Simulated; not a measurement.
Single-point calculation of W$_{4}$O

W$_{4}$O (slab, 5 atoms in the cell), computed with DFT, PBE, plane waves, PAW, PAW set soft_1, no spin polarisation.

The structure derives from an entry of the Crystallography Open Database. Figures and captions count atoms from 1; the log counts them from 0 in places.

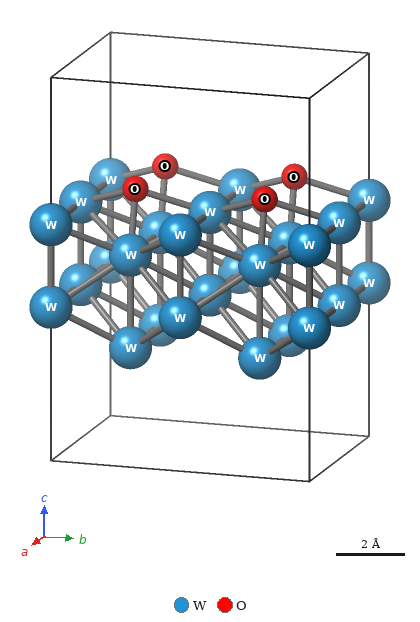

**Figure 1.** The structure as given in the input (ball-and-stick view of the 2 × 2 repeat of the cell, with the vacuum cut short, seen slightly off an axis).

Input file
```yaml
crystal:
  lattice:
    - [2.8547213223, 0.0, 0.0]
    - [0.0, 4.0371856107, 0.0]
    - [0.0, 0.0, 19.4570327473]
  atoms:
    - { symbol: W, position: [0.5, 0.5, 0.2055811928] }
    - { symbol: W, position: [0.0, 0.0, 0.2789408195] }
    - { symbol: W, position: [0.5, 0.5, 0.351392669] }
    - { symbol: W, position: [0.0, 0.0, 0.4089540708] }
    - { symbol: O, position: [0.3333333333, 0.5, 0.4495828788] }
kpoints:
  mp_grid: { grid: [9, 7, 1] }
hamiltonian:
  xc: pbe
  pseudopotentials: { kind: paw, paw: { folder: soft_1 } }
scf:
  occupations: { method: gaussian, width: 0.1 }
  algorithm: density_mixing
output:
  forces: true
  eigenvalues: true
efield:
  axis: 3
  dipole_correction: true
  ramp_width: 0.04
```

Machine: 2 threads of Arm Neoverse V1, 24 GiB of memory available, shared host.

Launched with:
```bash
dft run input.yaml --threads 2 --pin off --max-ram 6144MiB --backend cpu --events-out ev --progress --plain --runs-dir out
```

Output
```
Engine: dft, aarch64-unknown-linux-gnu
Pseudopotentials: kind: paw
Pseudopotential: W, paw, valence charge 14, recommended cutoff 420 eV (normal), [file]
Pseudopotential: O, paw, valence charge 6, recommended cutoff 420 eV (normal), [file]
Functional definition: PBE
  parameter kappa = 0.804
  parameter beta = 0.06672455060314922
  exchange = pbe_x(kappa = kappa, mu = beta*pi^2/3)
  correlation = pbe_c(beta = beta)
Crystal: 5 atoms, lattice volume = 224.243 Å³
Basis set: ecut = 420 eV, 4409 PW (Γ), exchange–correlation on 40×54×270 points (8 copies of the dense FFT grid, shifted against one another)
Bands: 38, of which v1, the nominal top of the filled ones, is band 31 counted from 1 (30 counted from 0)
Symmetry: 2 space group operations
Space group: Pm (ITA 6), of the structure as read, at distance tolerance 6.1e-5 Å
k-points: 20 of 63 (time reversal used)
Non-local potential: W, projectors of the file, l = 0: 3, l = 1: 2, l = 2: 2, l = 3: 1
Non-local potential: O, projectors of the file, l = 0: 2, l = 1: 2, l = 2: 1
PAW form: soft (Blöchl's): semilocal exchange-correlation on the pseudo side does not see the compensation charge
PAW one-centre angular grid: W, 590 points (default); XC on 64 Gauss nodes
PAW one-centre angular grid: O, 110 points (default); XC on 64 Gauss nodes
Initial density: superposition of atomic densities (neutral atoms: chi_scale 0, normalization atom)
Initial wavefunctions: pseudopotential atomic-orbital guess
Functional: x = pbe(κ = 0.804, μ = 0.2195149727645171), c = pbe(β = 0.06672455060314922)
SCF iter   1: F=—  HF=-42109.058985 eV  |F-HF|=—  |Δ(HF+E_count)|=         —  Δρ=6.61e-2  dr2=4.39e1  ethr=3.10e-3  p=0.000 e·Å  D=6.33e-7 V/Å  ΔV_dip=-0.00 eV  dr2_dipole=7.97e0  V_vac-E_F(+/−)=7.21/7.21 eV  ⟨swp⟩=8.7  Hψ=3724  notcnv=0
efield: sawtooth ramp at fractional position 0.8076 (placed from the atoms, in the widest stretch of the axis that holds none; the zero of the levels goes with the place), width 0.0400; the density the first Hamiltonian is built on has a dipole p = 0.000 e·Å; the dipole correction subtracts the counter field D = 6.33e-7 V/Å, which shifts the + side's vacuum level by -0.00 eV against the − side's; the planar-averaged density in the ramp window peaks in size at 6.9e-7 e/Å³
preconditioner: auto → LDOS  [metal: Δε(μ)=0.044 eV  Ē_g=6.546 eV  σ=0.100 eV  W_gap=0.24  n_scr=32 (ndim 8)  ℏωp=13.6 eV  f_vac=0.585  D(μ)=4.51/eV (n_scr^D=24)  β→1.0]
SCF iter   2: F=—  HF=-42108.272803 eV  |F-HF|=—  |Δ(HF+E_count)|=   7.86e-1  Δρ=6.58e-2  dr2=7.11e1  ethr=3.10e-3  p=-0.208 e·Å  D=-1.68e-1 V/Å  ΔV_dip=3.27 eV  dr2_dipole=2.06e1  V_vac-E_F(+/−)=5.07/1.80 eV  ⟨swp⟩=4.9  Hψ=2161  notcnv=0  defer=38
SCF iter   3: F=—  HF=-42104.816062 eV  |F-HF|=—  |Δ(HF+E_count)|=    3.46e0  Δρ=1.05e-2  dr2=1.46e0  ethr=3.10e-3  p=-0.044 e·Å  D=-3.54e-2 V/Å  ΔV_dip=0.69 eV  dr2_dipole=4.32e-1  V_vac-E_F(+/−)=5.71/5.02 eV  ⟨swp⟩=4.5  Hψ=1892  notcnv=0  defer=32
SCF iter   4: F=—  HF=-42104.736441 eV  |F-HF|=—  |Δ(HF+E_count)|=   7.96e-2  Δρ=4.84e-3  dr2=2.02e-1  ethr=2.35e-3  p=-0.075 e·Å  D=-6.07e-2 V/Å  ΔV_dip=1.18 eV  dr2_dipole=5.72e-2  V_vac-E_F(+/−)=5.49/4.31 eV  ⟨swp⟩=2.2  Hψ=995  notcnv=0  defer=31
SCF iter   5: F=—  HF=-42104.721979 eV  |F-HF|=—  |Δ(HF+E_count)|=   1.45e-2  Δρ=2.76e-3  dr2=1.72e-1  ethr=3.26e-4  p=-0.072 e·Å  D=-5.79e-2 V/Å  ΔV_dip=1.13 eV  dr2_dipole=5.26e-2  V_vac-E_F(+/−)=5.30/4.17 eV  ⟨swp⟩=2.0  Hψ=1130  notcnv=0  defer=32
SCF iter   6: F=—  HF=-42104.717858 eV  |F-HF|=—  |Δ(HF+E_count)|=   4.12e-3  Δρ=7.73e-4  dr2=9.84e-4  ethr=2.77e-4  p=-0.066 e·Å  D=-5.36e-2 V/Å  ΔV_dip=1.04 eV  dr2_dipole=5.81e-6  V_vac-E_F(+/−)=5.24/4.20 eV  ⟨swp⟩=1.1  Hψ=729  notcnv=0  defer=32
SCF iter   7: F=—  HF=-42104.718335 eV  |F-HF|=—  |Δ(HF+E_count)|=   4.77e-4  Δρ=3.49e-4  dr2=7.36e-4  ethr=1.59e-6  p=-0.066 e·Å  D=-5.35e-2 V/Å  ΔV_dip=1.04 eV  dr2_dipole=1.72e-4  V_vac-E_F(+/−)=5.22/4.18 eV  ⟨swp⟩=3.0  Hψ=1397  notcnv=0  defer=32
SCF iter   8: F=—  HF=-42104.718480 eV  |F-HF|=—  |Δ(HF+E_count)|=   1.45e-4  Δρ=1.50e-4  dr2=5.42e-5  ethr=1.19e-6  p=-0.067 e·Å  D=-5.43e-2 V/Å  ΔV_dip=1.06 eV  dr2_dipole=2.44e-6  V_vac-E_F(+/−)=5.21/4.16 eV  ⟨swp⟩=2.0  Hψ=908  notcnv=0  defer=32
SCF iter   9: F=—  HF=-42104.718633 eV  |F-HF|=—  |Δ(HF+E_count)|=   1.53e-4  Δρ=8.50e-5  dr2=2.52e-5  ethr=8.74e-8  p=-0.068 e·Å  D=-5.47e-2 V/Å  ΔV_dip=1.06 eV  dr2_dipole=1.21e-6  V_vac-E_F(+/−)=5.21/4.14 eV  ⟨swp⟩=2.0  Hψ=1065  notcnv=0  defer=32
SCF iter  10: F=—  HF=-42104.718648 eV  |F-HF|=—  |Δ(HF+E_count)|=   1.52e-5  Δρ=3.04e-5  dr2=3.54e-6  ethr=4.07e-8  p=-0.068 e·Å  D=-5.50e-2 V/Å  ΔV_dip=1.07 eV  dr2_dipole=1.19e-6  V_vac-E_F(+/−)=5.21/4.14 eV  ⟨swp⟩=2.0  Hψ=920  notcnv=0  defer=32
SCF iter  11: F=—  HF=-42104.718651 eV  |F-HF|=—  |Δ(HF+E_count)|=   2.68e-6  Δρ=1.26e-5  dr2=4.00e-7  ethr=5.72e-9  p=-0.068 e·Å  D=-5.52e-2 V/Å  ΔV_dip=1.07 eV  dr2_dipole=1.26e-7  V_vac-E_F(+/−)=5.21/4.13 eV  ⟨swp⟩=2.0  Hψ=976  notcnv=0  defer=32
SCF iter  12: F=-42104.718652 eV  HF=-42104.718652 eV  |F-HF|=4.12e-9  |Δ(HF+E_count)|=   6.32e-7  Δρ=3.87e-6  dr2=6.38e-8  ethr=1.61e-10  p=-0.068 e·Å  D=-5.52e-2 V/Å  ΔV_dip=1.07 eV  dr2_dipole=1.27e-8  V_vac-E_F(+/−)=5.21/4.13 eV  ⟨swp⟩=14.9  Hψ=4176  notcnv=0
SCF 1 converged in 12 iterations: F = -42104.718652 eV  dr2 = 6.38e-8
  greatest PAW one-centre occupation: 0.999 electrons in one spin orbital (limit 2), on the W atom at site 2 (counted from 0), in its partial waves of l = 0
```

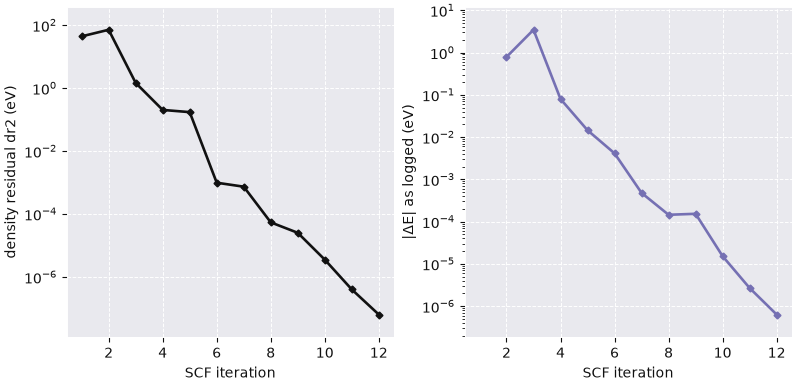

**Figure 2.** Convergence of the self-consistent field: density residual dr2 and size of the energy change against the SCF iteration. The residual falls almost steadily, with no more than small rises.

```
SCF converged after 12 iterations
Free energy (F): -42104.718652 eV
Harris-Foulkes:  -42104.718652 eV  (|F-HF|=4.12e-9)
Internal energy: -42104.690790 eV  (E = F + TS)
E sigma→0 (E₀):  -42104.704721 eV
Entropy (-TS):   -0.027861 eV (-5.572 meV/atom)
Fermi energy:    3.374818 eV
Dipole field:    D = -0.055341 V/Å  (p = -0.068581 e·Å, saw-weighted, corrected)
Work function:   Φ+ = 5.2098 eV   Φ− = 4.1329 eV
Levels:          The Fermi level and band energies are counted from a zero that moves with the ramp; work functions are not
--- Per-component energies (eV) ---
  E_band       = -1408.249775
  E_kinetic    = 1850.878749
  E_local      = -50937.303580  (includes V_loc(G=0)·N_el)
  E_nonlocal   = -46.492022
  E_hartree    = 24713.070912
  E_xc         = -1136.708547
  E_vxc        = -1009.059390  (∫ρ·V_xc dr)
  E_paw        = -34473.332269  (= ΣΔE_a)
  E_vpaw       = -692.221266  (= ΣTr[D̂ρ^β])
  E_aug_tail   = 0.001358  (compensation charges beyond the density's cutoff)
  E_efield     = 0.001898  (sawtooth field / dipole correction)
  E_vefield    = -0.194790  (∫n·V_field dr)
  E_ewald      = 17925.192710
  E_smearing   = -0.027861  (= −TS)
  E_closure    = 0.000000  (closes the sum)
  Σ components = -42104.718652   (vs F -42104.718652, Δ=0.00e0)
--- Forces (eV/Å), atoms counted from 1 ---
  atom   1  W      0.00137483     0.00000000     1.80024252
  atom   2  W      0.18057825     0.00000000    -2.65154829
  atom   3  W     -0.97836997     0.00000000    -1.11413116
  atom   4  W      1.13296471     0.00000000     1.97232625
  atom   5  O     -0.33655035     0.00000000    -0.00673881
  max |Σ_I F_I| component: 1.51e-4 eV/Å
--- Band table (eV; the first three rows and the last of 20) ---
  k-point 0: bands = ["-70.4684", "-70.3557", "-70.1951", "-70.1253", "-35.1361", "-34.9207", "-34.8539", "-34.8066", "-34.5956", "-34.4784", "-34.3055", "-34.2852", "-34.0872", "-34.0047", "-33.9412", "-33.9387", "-15.3520", "-4.4759", "-2.1682", "-1.8305", "-1.6516", "-1.4272", "-0.3223", "0.2111", "1.3851", "1.5231", "2.1903", "2.1990", "2.6299", "2.7373", "3.1866", "3.5042", "4.2078", "4.3845", "4.4945", "4.9635", "5.5356", "6.0924"]
  k-point 1: bands = ["-70.4675", "-70.3494", "-70.2005", "-70.1271", "-35.1365", "-34.9712", "-34.9107", "-34.7056", "-34.5907", "-34.4582", "-34.2807", "-34.2775", "-34.0977", "-34.0229", "-33.9761", "-33.9351", "-15.3205", "-4.2891", "-2.4513", "-2.0576", "-1.3575", "-1.1974", "-0.2041", "0.2177", "1.2385", "1.7271", "1.8918", "2.2889", "2.7078", "2.8369", "3.1954", "3.6409", "3.9407", "4.2058", "4.7413", "5.2369", "5.6069", "5.9478"]
  k-point 2: bands = ["-70.4655", "-70.3327", "-70.2156", "-70.1308", "-35.1510", "-35.0636", "-34.8903", "-34.6860", "-34.5132", "-34.4003", "-34.2621", "-34.2243", "-34.1336", "-34.0678", "-34.0625", "-33.9285", "-15.2498", "-3.8144", "-2.8885", "-1.9749", "-1.3479", "-1.0281", "0.1191", "0.3490", "1.1595", "1.7470", "1.8584", "2.2475", "2.6940", "3.0443", "3.3547", "3.6202", "3.9813", "4.2059", "4.6147", "4.9322", "5.3583", "6.1015"]
  k-point 19: bands = ["-70.4306", "-70.2762", "-70.2006", "-70.0995", "-35.2351", "-35.1731", "-34.9076", "-34.8747", "-34.8104", "-34.7666", "-34.5079", "-34.4519", "-34.3437", "-34.1669", "-34.0798", "-33.9187", "-14.8779", "-2.4702", "-1.9655", "-1.5906", "-0.9934", "-0.2824", "0.0408", "0.7839", "0.8775", "1.2485", "1.8019", "2.1424", "2.5784", "2.6948", "3.0099", "4.1026", "4.5314", "4.8144", "5.3328", "6.2024", "6.2958", "7.2716"]
```

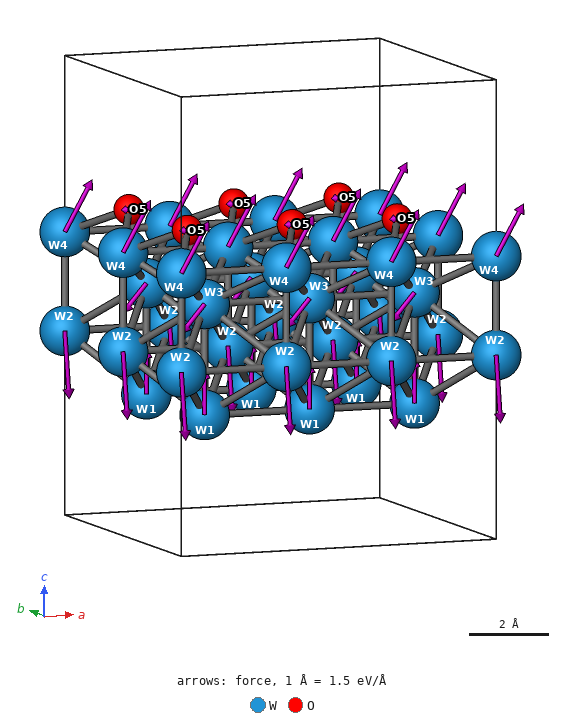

**Figure 3.** Forces on the atoms as pink arrows (ball-and-stick view of the 3 × 2 repeat of the cell, with the vacuum cut short, seen slightly off an axis; atoms are numbered from 1 in the order of the input). The largest act on W2 (2.66 eV/Å); W4 (2.27 eV/Å); W1 (1.80 eV/Å); W3 (1.48 eV/Å). The geometry is not a stationary point of this energy.

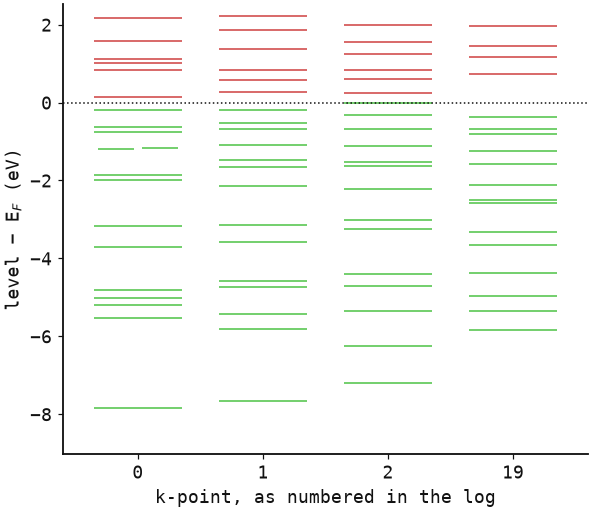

**Figure 4.** Kohn–Sham levels near the Fermi level (dotted) at the few k-points that the log prints; levels within 0.02 eV of each other stand side by side. The system is metallic on the full mesh.

Key numbers

| quantity | value |
| --- | --- |
| outcome | converged |
| electrons treated | 62 |
| free energy | −42104.7187 eV |
| Fermi energy | 3.375 eV |
| gap on the k-point mesh | none (metallic) |
| largest force (length of the vector) | 2.658 eV/Å |
| wall time | 10 s (CPU time 20 s) |
| peak memory | 0.45 GiB |

Remarks

Settings chosen away from the usual ones: scf.algorithm set to density_mixing; basis.ecutwfc removed. Spin–orbit coupling is left out, which matters for W.
